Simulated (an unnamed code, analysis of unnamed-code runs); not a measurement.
## A hop of Li in Li5NCl2 (R-3m), charge +1

How high is the barrier when Li changes place in Li5NCl2 (R-3m)? The case: Li_i hop between interstitial places, charge +1, in a cell of 72 host atoms with 1 Li put in.

Program: the unnamed code. Level of theory: plane-wave PAW DFT, PBEsol; nudged elastic band between two relaxed defect structures at fixed charge in a uniform background. Results are calculated unless marked as measured.

**1. Set-up**

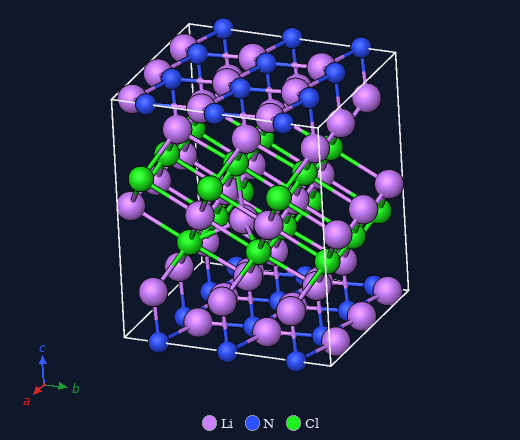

The starting structure, seen slightly off an axis (lithium purple, nitrogen blue, chlorine green). Some periodic images of atoms are drawn too.

The cell holds 73 atoms: 46 Li, 9 N and 18 Cl. Its edges and angles: a = 10.815 Å, b = 10.815 Å, c = 9.688 Å, α = 79.3°, β = 79.3°, γ = 60.0°. It derives from Li5NCl2 (space group R-3m). Nearest the centre at fractional (0.500, 0.667, 0.500): Li73 at 1.18 Å, Cl39 at 1.79 Å, Cl48 at 1.79 Å, Li33 at 1.80 Å, Li41 at 1.80 Å, Li42 at 3.01 Å, Li35 at 3.01 Å, Cl15 at 3.12 Å. The cell carries charge +1.

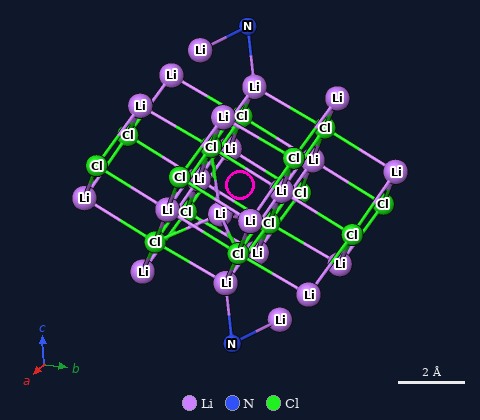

The atoms within 5 Å of the centre. A ring marks the middle of the ideal hop wherever no atom is near it.

Structure file:

```xyz
73
Lattice="-5.4073 9.3657 0.0000 -10.8146 0.0000 0.0000 -1.8024 1.0406 9.4620" Properties=species:S:1:pos:R:3 pbc="T T T"
Li   -3.6049    2.0813    4.7310
Li   -1.8024    1.0406    7.5592
Li   -5.4073    3.1219    1.9028
Li   -1.8024    1.0406    0.2350
Li   -5.4073    3.1219    9.2270
N     0.0000    0.0000    0.0000
Cl   -5.4073    3.1219    6.1897
Cl   -1.8024    1.0406    3.2723
Li   -7.2097    2.0813    4.7310
Li   -5.4073    1.0406    7.5592
Li   -9.0122    3.1219    1.9028
Li   -5.4073    1.0406    0.2350
Li   -9.0122    3.1219    9.2270
N    -3.6049    0.0000    0.0000
Cl   -9.0122    3.1219    6.1897
Cl   -5.4073    1.0406    3.2723
Li  -10.8146    2.0813    4.7310
Li   -9.0122    1.0406    7.5592
Li  -12.6170    3.1219    1.9028
Li   -9.0122    1.0406    0.2350
Li  -12.6170    3.1219    9.2270
N    -7.2097    0.0000    0.0000
Cl  -12.6170    3.1219    6.1897
Cl   -9.0122    1.0406    3.2723
Li   -5.4073    5.2032    4.7310
Li   -3.6049    4.1625    7.5592
Li   -7.2097    6.2438    1.9028
Li   -3.6049    4.1625    0.2350
Li   -7.2097    6.2438    9.2270
N    -1.8024    3.1219    0.0000
Cl   -7.2097    6.2438    6.1897
Cl   -3.6049    4.1625    3.2723
Li   -9.0122    5.2032    4.7310
Li   -7.2097    4.1625    7.5592
Li  -10.8146    6.2438    1.9028
Li   -7.2097    4.1625    0.2350
Li  -10.8146    6.2438    9.2270
N    -5.4073    3.1219    0.0000
Cl  -10.8146    6.2438    6.1897
Cl   -7.2097    4.1625    3.2723
Li  -12.6170    5.2032    4.7310
Li  -10.8146    4.1625    7.5592
Li  -14.4195    6.2438    1.9028
Li  -10.8146    4.1625    0.2350
Li  -14.4195    6.2438    9.2270
N    -9.0122    3.1219    0.0000
Cl  -14.4195    6.2438    6.1897
Cl  -10.8146    4.1625    3.2723
Li   -7.2097    8.3251    4.7310
Li   -5.4073    7.2845    7.5592
Li   -9.0122    9.3657    1.9028
Li   -5.4073    7.2845    0.2350
Li   -9.0122    9.3657    9.2270
N    -3.6049    6.2438    0.0000
Cl   -9.0122    9.3657    6.1897
Cl   -5.4073    7.2845    3.2723
Li  -10.8146    8.3251    4.7310
Li   -9.0122    7.2845    7.5592
Li  -12.6170    9.3657    1.9028
Li   -9.0122    7.2845    0.2350
Li  -12.6170    9.3657    9.2270
N    -7.2097    6.2438    0.0000
Cl  -12.6170    9.3657    6.1897
Cl   -9.0122    7.2845    3.2723
Li  -14.4195    8.3251    4.7310
Li  -12.6170    7.2845    7.5592
Li  -16.2219    9.3657    1.9028
Li  -12.6170    7.2845    0.2350
Li  -16.2219    9.3657    9.2270
N   -10.8146    6.2438    0.0000
Cl  -16.2219    9.3657    6.1897
Cl  -12.6170    7.2845    3.2723
Li  -10.8219    6.1609    4.0492
```

The cell's shortest repeat is 9.7 Å.

**2. Relaxation of the start point, charge +1**

A barrier is counted from a minimum, so both ends are relaxed first. Small random displacements break the symmetry of the ideal sites, so that the defect can distort if it gains by it. The charge of +1 is set by the electron count, and a uniform background keeps the cell neutral.

File qp1.start/input.yaml:

```yaml
crystal:
  lattice:
    - [-5.40730521, 9.36572736, -2.0e-08]
    - [-10.81461042, 0.0, 0.0]
    - [-1.80243507, 1.04063639, 9.46197695]
  atoms:
    - { symbol: Li, position: [0.16666667, 0.16666667, 0.5] }
    - { symbol: Li, position: [0.02234385, 0.02234385, 0.79890538] }
    - { symbol: Li, position: [0.31098949, 0.31098949, 0.20109462] }
    - { symbol: Li, position: [0.10835198, 0.10835198, 0.02483221] }
    - { symbol: Li, position: [0.22498136, 0.22498136, 0.97516779] }
    - { symbol: "N", position: [0.0, 0.0, 0.0] }
    - { symbol: Cl, position: [0.26064798, 0.26064798, 0.65416814] }
    - { symbol: Cl, position: [0.07268535, 0.07268535, 0.34583186] }
    - { symbol: Li, position: [0.16666667, 0.5, 0.5] }
    - { symbol: Li, position: [0.02234385, 0.35567718, 0.79890538] }
    - { symbol: Li, position: [0.31098949, 0.64432282, 0.20109462] }
    - { symbol: Li, position: [0.10835198, 0.44168531, 0.02483221] }
    - { symbol: Li, position: [0.22498136, 0.55831469, 0.97516779] }
    - { symbol: "N", position: [0.0, 0.33333333, 0.0] }
    - { symbol: Cl, position: [0.26064798, 0.59398132, 0.65416814] }
    - { symbol: Cl, position: [0.07268535, 0.40601868, 0.34583186] }
    - { symbol: Li, position: [0.16666667, 0.83333333, 0.5] }
    - { symbol: Li, position: [0.02234385, 0.68901051, 0.79890538] }
    - { symbol: Li, position: [0.31098949, 0.97765615, 0.20109462] }
    - { symbol: Li, position: [0.10835198, 0.77501864, 0.02483221] }
    - { symbol: Li, position: [0.22498136, 0.89164802, 0.97516779] }
    - { symbol: "N", position: [0.0, 0.66666667, 0.0] }
    - { symbol: Cl, position: [0.26064798, 0.92731465, 0.65416814] }
    - { symbol: Cl, position: [0.07268535, 0.73935202, 0.34583186] }
    - { symbol: Li, position: [0.5, 0.16666667, 0.5] }
    - { symbol: Li, position: [0.35567718, 0.02234385, 0.79890538] }
    - { symbol: Li, position: [0.64432282, 0.31098949, 0.20109462] }
    - { symbol: Li, position: [0.44168531, 0.10835198, 0.02483221] }
    - { symbol: Li, position: [0.55831469, 0.22498136, 0.97516779] }
    - { symbol: "N", position: [0.33333333, 0.0, 0.0] }
    - { symbol: Cl, position: [0.59398132, 0.26064798, 0.65416814] }
    - { symbol: Cl, position: [0.40601868, 0.07268535, 0.34583186] }
    - { symbol: Li, position: [0.5, 0.5, 0.5] }
    - { symbol: Li, position: [0.35567718, 0.35567718, 0.79890538] }
    - { symbol: Li, position: [0.64432282, 0.64432282, 0.20109462] }
    - { symbol: Li, position: [0.44168531, 0.44168531, 0.02483221] }
    - { symbol: Li, position: [0.55831469, 0.55831469, 0.97516779] }
    - { symbol: "N", position: [0.33333333, 0.33333333, 0.0] }
    - { symbol: Cl, position: [0.59398132, 0.59398132, 0.65416814] }
    - { symbol: Cl, position: [0.40601868, 0.40601868, 0.34583186] }
    - { symbol: Li, position: [0.5, 0.83333333, 0.5] }
    - { symbol: Li, position: [0.35567718, 0.68901051, 0.79890538] }
    - { symbol: Li, position: [0.64432282, 0.97765615, 0.20109462] }
    - { symbol: Li, position: [0.44168531, 0.77501864, 0.02483221] }
    - { symbol: Li, position: [0.55831469, 0.89164802, 0.97516779] }
    - { symbol: "N", position: [0.33333333, 0.66666667, 0.0] }
    - { symbol: Cl, position: [0.59398132, 0.92731465, 0.65416814] }
    - { symbol: Cl, position: [0.40601868, 0.73935202, 0.34583186] }
    - { symbol: Li, position: [0.83333333, 0.16666667, 0.5] }
    - { symbol: Li, position: [0.68901051, 0.02234385, 0.79890538] }
    - { symbol: Li, position: [0.97765615, 0.31098949, 0.20109462] }
    - { symbol: Li, position: [0.77501864, 0.10835198, 0.02483221] }
    - { symbol: Li, position: [0.89164802, 0.22498136, 0.97516779] }
    - { symbol: "N", position: [0.66666667, 0.0, 0.0] }
    - { symbol: Cl, position: [0.92731465, 0.26064798, 0.65416814] }
    - { symbol: Cl, position: [0.73935202, 0.07268535, 0.34583186] }
    - { symbol: Li, position: [0.83333333, 0.5, 0.5] }
    - { symbol: Li, position: [0.68901051, 0.35567718, 0.79890538] }
    - { symbol: Li, position: [0.97765615, 0.64432282, 0.20109462] }
    - { symbol: Li, position: [0.77501864, 0.44168531, 0.02483221] }
    - { symbol: Li, position: [0.89164802, 0.55831469, 0.97516779] }
    - { symbol: "N", position: [0.66666667, 0.33333333, 0.0] }
    - { symbol: Cl, position: [0.92731465, 0.59398132, 0.65416814] }
    - { symbol: Cl, position: [0.73935202, 0.40601868, 0.34583186] }
    - { symbol: Li, position: [0.83333333, 0.83333333, 0.5] }
    - { symbol: Li, position: [0.68901051, 0.68901051, 0.79890538] }
    - { symbol: Li, position: [0.97765615, 0.97765615, 0.20109462] }
    - { symbol: Li, position: [0.77501864, 0.77501864, 0.02483221] }
    - { symbol: Li, position: [0.89164802, 0.89164802, 0.97516779] }
    - { symbol: "N", position: [0.66666667, 0.66666667, 0.0] }
    - { symbol: Cl, position: [0.92731465, 0.92731465, 0.65416814] }
    - { symbol: Cl, position: [0.73935202, 0.73935202, 0.34583186] }
    - { symbol: Li, position: [0.610262, 0.62422, 0.427948] }
total_charge: 1
basis:
  ecutwfc: 420
  xc_grid: 2
hamiltonian:
  xc: pbesol
kpoints:
  mp_grid: { grid: [1, 1, 1] }
scf:
  occupations: { method: fixed }
  max_iter: 120
output:
  forces: true
relax:
  f_tol: 0.015
  max_steps: 70
  random_displacement: { amplitude: 0.03, seed: 2512 }
```

Started as:

```sh
$ dft run input.yaml --threads 4 --pin off --max-ram 7536MiB --backend cpu --events-out ev --progress --plain --runs-dir out
```

Numbers of over 12 decimals in the logs are rounded to 6 here.

Output:

```text
[... repeated set-up lines and file paths are left out, and long positions are rounded to six places ...]
The last accepted step is kept in <dir> (removed where the run ends without a failure and the disk answers)
Engine: dft, x86_64-unknown-linux-gnu
Pseudopotentials: kind: paw
Pseudopotential: Li, paw, valence charge 3, recommended cutoff 420 eV (normal), Li.paw
Pseudopotential: N, paw, valence charge 5, recommended cutoff 420 eV (normal), N.paw
Pseudopotential: Cl, paw, valence charge 7, recommended cutoff 420 eV (normal), Cl.paw
Functional definition: PBEsol
  exchange = pbesol_x
  correlation = pbesol_c
Crystal: 73 atoms, lattice volume = 958.372 Å³
Basis set: ecut = 420 eV, 18707 PW (Γ), exchange–correlation on 150×150×144 points (8 copies of the dense FFT grid, shifted against one another)
Bands: 227, of which v1, the nominal top of the filled ones, is band 154 counted from 1 (153 counted from 0)
Symmetry: 1 space group operations
k-points: 1
Non-local potential: Li, projectors of the file, l = 0: 3, l = 1: 2, l = 2: 1
Non-local potential: N, projectors of the file, l = 0: 2, l = 1: 2, l = 2: 1
Non-local potential: Cl, projectors of the file, l = 0: 2, l = 1: 2, l = 2: 2
PAW form: soft (Blöchl's): semilocal exchange-correlation on the pseudo side does not see the compensation charge
PAW frozen core: N, regenerated for the run's functional, and the local potential with it (the file was generated under x = pbe(κ = 0.804, μ = 0.219515), c = pbe(β = 0.066725))
PAW frozen core: Cl, regenerated for the run's functional, and the local potential with it (the file was generated under x = pbe(κ = 0.804, μ = 0.219515), c = pbe(β = 0.066725))
PAW one-centre angular grid: Li, 110 points (default); XC on 64 Gauss nodes
PAW one-centre angular grid: N, 110 points (default); XC on 64 Gauss nodes
PAW one-centre angular grid: Cl, 110 points (default); XC on 64 Gauss nodes
Initial density: superposition of atomic densities (neutral atoms scaled as one to the charged cell's electrons: chi_scale 0, normalization atom), corrected by the library's trained network
Initial wavefunctions: pseudopotential atomic-orbital guess
Functional: x = pbesol(κ = 0.804, μ = 0.123457), c = pbesol(β = 0.046)
SCF iter   1: F=—  HF=-31922.491034 eV  |F-HF|=—  |Δ(HF+E_count)|=         —  Δρ=2.27e-3  dr2=1.75e-1  ethr=1.77e-3  ⟨swp⟩=6.0  Hψ=733  notcnv=0  defer=68
preconditioner: auto → Resta (q_TF=auto, 2.258 Å⁻¹)  ε∞=3.2  [insulator: Δε(μ)=1.989 eV  Ē_g=11.755 eV  n_scr=180 (ndim 8)  ℏωp=17.3 eV  f_vac=0.000  ε∞_Penn≈3.2]
SCF iter   2: F=—  HF=-31922.432412 eV  |F-HF|=—  |Δ(HF+E_count)|=   5.86e-2  Δρ=9.83e-4  dr2=4.61e-2  ethr=5.67e-5  ⟨swp⟩=3.0  Hψ=264  notcnv=0  defer=71
SCF iter   3: F=—  HF=-31922.417202 eV  |F-HF|=—  |Δ(HF+E_count)|=   1.52e-2  Δρ=1.10e-3  dr2=1.52e-2  ethr=1.50e-5  ⟨swp⟩=4.0  Hψ=257  notcnv=0  defer=42
automatic band count: iteration 3 solves 198 bands in place of 227: the levels show a gap, and the empty bands left out lie too high to hold charge; the band table lists the bands solved (type scf.n_extra_bands for more)
SCF iter   4: F=—  HF=-31922.413831 eV  |F-HF|=—  |Δ(HF+E_count)|=   3.37e-3  Δρ=3.17e-4  dr2=2.14e-3  ethr=4.92e-6  ⟨swp⟩=2.0  Hψ=255  notcnv=0  defer=42
SCF iter   5: F=—  HF=-31922.414339 eV  |F-HF|=—  |Δ(HF+E_count)|=   5.08e-4  Δρ=9.98e-5  dr2=1.50e-4  ethr=6.95e-7  ⟨swp⟩=2.0  Hψ=227  notcnv=0  defer=42
SCF iter   6: F=—  HF=-31922.414343 eV  |F-HF|=—  |Δ(HF+E_count)|=   4.24e-6  Δρ=9.04e-5  dr2=1.01e-4  ethr=4.87e-8  ⟨swp⟩=2.0  Hψ=253  notcnv=0  defer=42
SCF iter   7: F=-31922.414328 eV  HF=-31922.414327 eV  |F-HF|=6.36e-7  |Δ(HF+E_count)|=   1.57e-5  Δρ=1.46e-5  dr2=2.30e-6  ethr=1.83e-9  ⟨swp⟩=3.0  Hψ=610  notcnv=0
SCF 1 converged in 7 iterations: F = -31922.414328 eV  dr2 = 2.30e-6
  greatest PAW one-centre occupation: 1.000 electrons in one spin orbital (limit 2), on the Li atom at site 72 (counted from 0), in its partial waves of l = 0
relax step   1: F+E_penalty+E_count = -31922.41432782 eV  Δ(F+E_penalty+E_count) = +0.000e0 eV  max|allowed force component| = 1.594e0 eV/Å  Δτ_max = 0.0000 Å  (7 SCF iters, dr2 threshold 5.63e-6 eV, accepted)
[... the SCF cycles and remarks between the steps are left out from here to the last step ...]
relax step   2: F+E_penalty+E_count = -31923.30869095 eV  Δ(F+E_penalty+E_count) = -8.944e-1 eV  max|allowed force component| = 7.312e-1 eV/Å  Δτ_max = 0.1948 Å  (6 SCF iters, dr2 threshold 1.00e-4 eV, accepted)
relax step   3: F+E_penalty+E_count = -31923.63816478 eV  Δ(F+E_penalty+E_count) = -3.295e-1 eV  max|allowed force component| = 2.015e-1 eV/Å  Δτ_max = 0.2000 Å  (7 SCF iters, dr2 threshold 3.34e-5 eV, accepted)
relax step   4: F+E_penalty+E_count = -31923.68914376 eV  Δ(F+E_penalty+E_count) = -5.098e-2 eV  max|allowed force component| = 8.769e-2 eV/Å  Δτ_max = 0.1174 Å  (7 SCF iters, dr2 threshold 3.09e-6 eV, accepted)
relax step   5: F+E_penalty+E_count = -31923.69170113 eV  Δ(F+E_penalty+E_count) = -2.557e-3 eV  max|allowed force component| = 1.661e-2 eV/Å  Δτ_max = 0.0145 Å  (6 SCF iters, dr2 threshold 5.84e-7 eV, accepted)
SCF iter   1: F=—  HF=-31923.690717 eV  |F-HF|=—  |Δ(HF+E_count)|=         —  Δρ=1.08e-4  dr2=1.33e-4  ethr=4.57e-7  ⟨swp⟩=2.0  Hψ=306  notcnv=0  defer=42
automatic band count: iteration 1 solves 198 bands in place of 227: the levels show a gap, and the empty bands left out lie too high to hold charge; the band table lists the bands solved (type scf.n_extra_bands for more)
SCF iter   2: F=—  HF=-31923.690691 eV  |F-HF|=—  |Δ(HF+E_count)|=   2.59e-5  Δρ=5.56e-5  dr2=3.08e-5  ethr=4.33e-8  ⟨swp⟩=2.0  Hψ=232  notcnv=0  defer=38
SCF iter   3: F=—  HF=-31923.691790 eV  |F-HF|=—  |Δ(HF+E_count)|=   1.10e-3  Δρ=3.16e-5  dr2=1.18e-5  ethr=1.00e-8  ⟨swp⟩=2.0  Hψ=250  notcnv=0  defer=38
SCF iter   4: F=—  HF=-31923.691788 eV  |F-HF|=—  |Δ(HF+E_count)|=   2.11e-6  Δρ=6.00e-6  dr2=4.21e-7  ethr=3.84e-9  ⟨swp⟩=2.0  Hψ=250  notcnv=0  defer=38
SCF iter   5: F=-31923.691788 eV  HF=-31923.691788 eV  |F-HF|=1.82e-9  |Δ(HF+E_count)|=   1.90e-8  Δρ=1.41e-6  dr2=2.47e-8  ethr=3.25e-11  ⟨swp⟩=3.0  Hψ=510  notcnv=0
SCF 6 converged in 5 iterations: F = -31923.691788 eV  dr2 = 2.47e-8
relax step   6: F+E_penalty+E_count = -31923.69178794 eV  Δ(F+E_penalty+E_count) = -8.681e-5 eV  max|allowed force component| = 2.851e-3 eV/Å  Δτ_max = 0.0021 Å  (5 SCF iters, accepted)
SCF converged after 5 iterations
Free energy (F): -31923.691788 eV
Harris-Foulkes:  -31923.691788 eV  (|F-HF|=1.82e-9)
Internal energy: -31923.691788 eV  (E = F + TS)
E sigma→0 (E₀):  -31923.691788 eV
Fermi energy:    4.764004 eV
--- Per-component energies (eV) ---
  E_band       = -4113.571845
  E_kinetic    = 5108.155441
  E_local      = -11617.090652  (includes V_loc(G=0)·N_el)
  E_nonlocal   = -589.670408
  E_hartree    = 3586.745658
  E_xc         = -2951.063758
  E_vxc        = -3529.063398  (∫ρ·V_xc dr)
  E_paw        = -13555.302637  (= ΣΔE_a)
  E_vpaw       = -659.398088  (= ΣTr[D̂ρ^β])
  E_aug_tail   = 0.002983  (compensation charges beyond the density's cutoff)
  E_ewald      = -11907.133082
  E_core_change = 1.664667  (= ΣΔE_core)
  E_smearing   = -0.000000  (= −TS)
  E_closure    = -0.000000  (closes the sum)
  E_deformation_potential = 13.029107  (in the stress; not in F)
  Σ components = -31923.691788   (vs F -31923.691788, Δ=0.00e0)
--- Forces (eV/Å), atoms counted from 1 ---
  atom   1  Li     0.00080713    -0.00015215    -0.00056482
  atom   2  Li     0.00010261     0.00024877    -0.00034467
  [... 12 atoms left out ...]
  atom  15  Cl    -0.00189954     0.00147376    -0.00060736
  [... 7 atoms left out ...]
  atom  23  Cl     0.00111104     0.00180835    -0.00092707
  [... 9 atoms left out ...]
  atom  33  Li     0.00059353    -0.00070903     0.00084310
  [... 1 atom left out ...]
  atom  35  Li    -0.00057468     0.00033416    -0.00161655
  [... 3 atoms left out ...]
  atom  39  Cl    -0.00087868    -0.00060527    -0.00033107
  [... 1 atom left out ...]
  atom  41  Li    -0.00012854     0.00058496    -0.00009763
  atom  42  Li    -0.00009077     0.00071428     0.00035334
  [... 5 atoms left out ...]
  atom  48  Cl    -0.00119793    -0.00109225     0.00108609
  [... 15 atoms left out ...]
  atom  64  Cl    -0.00021719     0.00113082     0.00065352
  [... 8 atoms left out ...]
  atom  73  Li     0.00056786    -0.00024394     0.00092812
  max |Σ_I F_I| component: 8.94e-5 eV/Å
--- Relaxed structure (6 steps of the walk, 6 accepted, 0 SCFs on fresh bases) ---
  F+E_penalty+E_count = -31923.69178794 eV   max|allowed force component| = 2.851e-3 eV/Å
  atoms:
    - { symbol: Li, position: [0.165941, 0.166278, 0.498287] }
    - { symbol: Li, position: [0.021349, 0.021636, 0.801693] }
    [... 12 atoms left out ...]
    - { symbol: Cl, position: [0.257585, 0.594943, 0.655071] }
    [... 7 atoms left out ...]
    - { symbol: Cl, position: [0.257828, 0.930064, 0.654632] }
    [... 9 atoms left out ...]
    - { symbol: Li, position: [0.475213, 0.475394, 0.513993] }
    [... 1 atom left out ...]
    - { symbol: Li, position: [0.645765, 0.646065, 0.182447] }
    [... 3 atoms left out ...]
    - { symbol: Cl, position: [0.591232, 0.591370, 0.668537] }
    [... 1 atom left out ...]
    - { symbol: Li, position: [0.476081, 0.877607, 0.513373] }
    - { symbol: Li, position: [0.349006, 0.692199, 0.799199] }
    [... 5 atoms left out ...]
    - { symbol: Cl, position: [0.407749, 0.736679, 0.349735] }
    [... 15 atoms left out ...]
    - { symbol: Cl, position: [0.736361, 0.408025, 0.349804] }
    [... 8 atoms left out ...]
    - { symbol: Li, position: [0.616853, 0.617193, 0.439392] }
```

Wall time 7.9 s (4 threads of AMD EPYC 9R45, shared host); peak memory 1 GiB.

(Continued in part 2 of 4.)

[Logs are printed without paths, hosts, clocks, repeated set-up lines and the standing remarks that a program may print on its own settings, such as how far it seeks lower states.]

[Hosts, paths, dates, database ids (printed as entryN), source tags and the programs' standing remarks are cut or masked in the printed files.]
